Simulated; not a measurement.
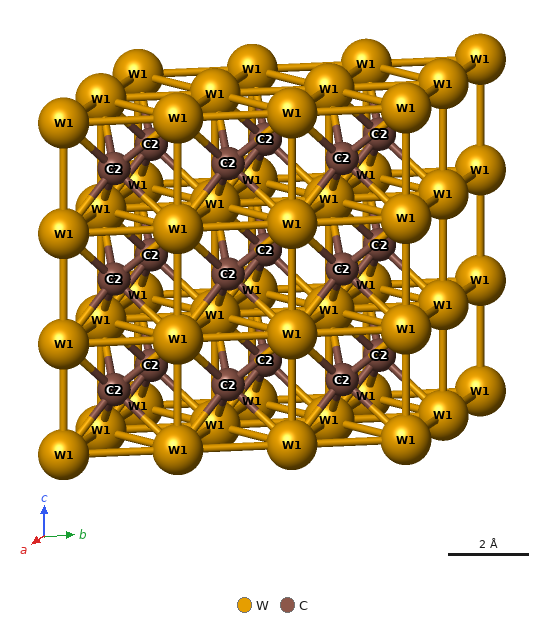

Fig. 1: The structure of run A (ball-and-stick view of the cell of the calculation, repeated 2 × 3 × 3, seen slightly off an axis; atoms are numbered from 1 in the order of the input). Near neighbours in the crystal (not all of them lie inside the picture): W has 6 C at 2.20 Å and 8 W at 2.84 to 2.91 Å; C has 6 W at 2.20 Å.

# Mending a geometry relaxation on WC

System: WC (P-6m2, 2 atoms in the cell).
Method of run A: DFT, PBE, plane waves, PAW.

The structure derives from an entry of the Crystallography Open Database. Text and figures count atoms from 1; the logs count them from 0 in places.

## Input file, run A
```yaml
crystal:
  lattice:
    - [2.9146748584, 0.0, 0.0]
    - [-1.4573374292, 2.5241824711, 0.0]
    - [0.0, 0.0, 2.8398574317]
  atoms:
    - { symbol: W, position: [0.0, 0.0, 0.0] }
    - { symbol: C, position: [0.6666666667, 0.3333333333, 0.5] }
basis:
  ecutwfc: 420
kpoints:
  mp_grid: { grid: [18, 18, 14] }
hamiltonian:
  xc: pbe
scf:
  occupations: { method: fermi_dirac, width: 0.15 }
  mixing_beta: 60
  max_iter: 80
output:
  forces: true
  eigenvalues: true
  stress: true
relax:
  adjacent_minimum: "off"
  f_tol: 0.001
  max_steps: 60
  cell: { stress_tol: 0.02, p_target: 8.0 }
```

Command:
```bash
dft run input.yaml --threads 1 --pin off --max-ram 3072MiB --backend cpu --events-out ev --progress --plain --runs-dir out
```

Hardware: 1 thread of AMD EPYC (Zen 3), 32 GiB of memory available, shared host.

## Output (run A)
```
Error: YAML parse error: error: line 17 column 3: unknown field `mixing_beta`, expected one of max_iter, algorithm, n_extra_bands, self_checks, convergence, lower_state_search, omitted_lower_state_checks, lower_solution_reach, mixing, occupations, eigensolver, initial_density, exx
  --> <input>:17:3
   |
15 | scf:
16 |   occupations: { method: fermi_dirac, width: 0.15 }
17 |   mixing_beta: 60
   |   ^ unknown field `mixing_beta`, expected one of max_iter, algorithm, n_extra_bands, self_checks, convergence, lower_state_search, omitted_lower_state_checks, lower_solution_reach, mixing, occupations, eigensolver, initial_density, exx
18 |   max_iter: 80
19 | output:
   |
```

### What went wrong, and how is the input to be mended?

The input was spoiled on purpose: a keyword of another program (`scf.mixing_beta`). The program refused the input: “YAML parse error: error: line 17 column 3: unknown field `mixing_beta`, expected one of max_iter, algorithm, n_extra_bands, self_checks, convergence, lower_state_search, omitted_lower_state_checks, lower_solution_reach, mixing, occupations, eigensolver, initial_density, exx --> <input>:17:3 | 15 | scf: 16 | …” Results for this metal are sensitive to the k-point mesh.

A run of the same system that converges differs from this input as follows (lines with − go, lines with + come):
```diff
-  mixing_beta: 60
-  max_iter: 80
```

## Output, shortened to warnings, some set-up lines, iterations and results (run B)
```
Basis set: ecut = 420 eV, 405 PW (Γ), exchange–correlation on 40×40×40 points (8 copies of the dense FFT grid, shifted against one another)
Symmetry: 12 space group operations
k-points: 296 of 4536 (time reversal used)
Initial density: superposition of atomic densities (neutral atoms: chi_scale 0, normalization atom), corrected by the library's trained network
[...]
SCF iter   1: F=—  HF=-10636.065652 eV  |F-HF|=—  |Δ(HF+E_count)|=         —  Δρ=7.08e-3  dr2=2.46e-3  ethr=1.77e-3  ⟨swp⟩=5.0  Hψ=18727  notcnv=0
SCF iter   2: F=—  HF=-10636.068091 eV  |F-HF|=—  |Δ(HF+E_count)|=   2.44e-3  Δρ=4.11e-3  dr2=8.68e-4  ethr=1.37e-5  ⟨swp⟩=1.9  Hψ=7241  notcnv=0
SCF iter   3: F=—  HF=-10636.069124 eV  |F-HF|=—  |Δ(HF+E_count)|=   1.03e-3  Δρ=3.51e-4  dr2=2.18e-5  ethr=4.82e-6  ⟨swp⟩=2.2  Hψ=5649  notcnv=0
SCF iter   4: F=—  HF=-10636.069114 eV  |F-HF|=—  |Δ(HF+E_count)|=   9.67e-6  Δρ=1.18e-4  dr2=1.52e-6  ethr=1.21e-7  ⟨swp⟩=2.3  Hψ=6312  notcnv=0
SCF iter   5: F=-10636.069115 eV  HF=-10636.069115 eV  |F-HF|=4.10e-8  |Δ(HF+E_count)|=   4.22e-7  Δρ=2.01e-5  dr2=6.19e-8  ethr=8.47e-9  ⟨swp⟩=2.0  Hψ=6234  notcnv=0
[... 52 lines ...]
SCF iter   6: F=-10636.060355 eV  HF=-10636.060355 eV  |F-HF|=3.64e-12  |Δ(HF+E_count)|=  7.28e-12  Δρ=2.66e-8  dr2=8.80e-14  ethr=1.00e-12  ⟨swp⟩=1.0  Hψ=3848  notcnv=0
SCF iter   7: F=-10636.060355 eV  HF=-10636.060355 eV  |F-HF|=1.82e-12  |Δ(HF+E_count)|=  3.64e-12  Δρ=1.45e-8  dr2=2.62e-14  ethr=1.00e-12  ⟨swp⟩=1.0  Hψ=3848  notcnv=0
SCF iter   8: F=-10636.060355 eV  HF=-10636.060355 eV  |F-HF|=0.00e0  |Δ(HF+E_count)|=    0.00e0  Δρ=5.72e-9  dr2=3.93e-15  ethr=1.00e-12  ⟨swp⟩=2.4  Hψ=10844  notcnv=0
SCF 7 converged in 8 iterations: F = -10636.060355 eV  dr2 = 3.93e-15
relax step   7: F+E_penalty+E_count = -10636.06035515 eV  Δ(F+E_penalty+E_count) = +1.141e-6 eV  max|allowed force component| = 1.295e-16 eV/Å  Δτ_max = 0.0000 Å  P = +8.000 …
basis re-selected at this cell: Δ(F+E_penalty+E_count) = +1.141e-6 eV, ΔP = -0.000 GPa vs the last step (what re-selecting the basis moved, of the pressure what is left beyond the Pulay correction that the steps carried, after the strain that the cell walked since its last selection, with what the …
SCF converged after 8 iterations
Free energy (F): -10636.060355 eV
Harris-Foulkes:  -10636.060355 eV  (|F-HF|=0.00e0)
Internal energy: -10636.037203 eV  (E = F + TS)
E sigma→0 (E₀):  -10636.048779 eV
Entropy (-TS):   -0.023153 eV (-11.576 meV/atom)
Fermi energy:    20.760943 eV
--- Per-component energies (eV) ---
  E_band       = -56.143365
  E_kinetic    = 542.583317
  E_local      = -660.727986  (includes V_loc(G=0)·N_el)
  E_nonlocal   = 25.530882
  E_hartree    = 234.143095
  E_xc         = -316.755703
  E_vxc        = -300.709828  (∫ρ·V_xc dr)
  E_paw        = -8661.203906  (= ΣΔE_a)
  E_vpaw       = -131.105878  (= ΣTr[D̂ρ^β])
  E_aug_tail   = -0.000061  (compensation charges beyond the density's cutoff)
  E_ewald      = -1799.606840
  E_smearing   = -0.023153  (= −TS)
  E_closure    = 0.000000  (closes the sum)
  Σ components = -10636.060355   (vs F -10636.060355, Δ=0.00e0)
--- Forces (eV/Å), atoms counted from 1 ---
  atom   1  W     -0.00000000     0.00000000     0.00000000
  atom   2  C      0.00000000     0.00000000     0.00000000
  max |Σ_I F_I| component: 3.33e-16 eV/Å
--- Stress (GPa, compression-positive) ---
        7.999779      -0.000000       0.000000
       -0.000000       7.999779       0.000000
        0.000000       0.000000       7.999920
  P = ⅓ Tr σ = 7.9998 GPa (79.998 kbar)
--- Relaxed structure (5 steps of the walk, 5 accepted, 2 SCFs on fresh bases) ---
  F+E_penalty+E_count = -10636.06035515 eV   max|allowed force component| = 1.295e-16 eV/Å   (the final SCF, on the basis selected at the relaxed cell)
  cell:  # Å, volume = 20.6363 Å³
    - [2.9016258121120373, 0.0, 0.0]
    - [-1.4508129060560186, 2.5128816655656774, 0.0]
    - [0.0, 0.0, 2.8302062850825025]
  atoms:
    - { symbol: W, position: [-3.700743415524895e-17, -3.662359531775654e-33, 0.0] }
    - { symbol: C, position: [0.6666666666666666, 0.33333333333333326, 0.5] }
```

## The two runs side by side

```csv
quantity,run A,run B
outcome,refused,converged
free energy per atom (eV),–,−5318.0302
gap on the mesh (eV),–,0.00
pressure (GPa),–,8.00
volume per atom (Å³),–,10.32
largest force (eV/Å),–,0.000
SCF iterations,–,48
irreducible k-points,–,296
```

Notes on run B: Results for this metal are sensitive to the k-point mesh. Spin–orbit coupling is left out, which matters for W. The cell was relaxed to the target pressure of the input; what is minimised is then the enthalpy E + pV.
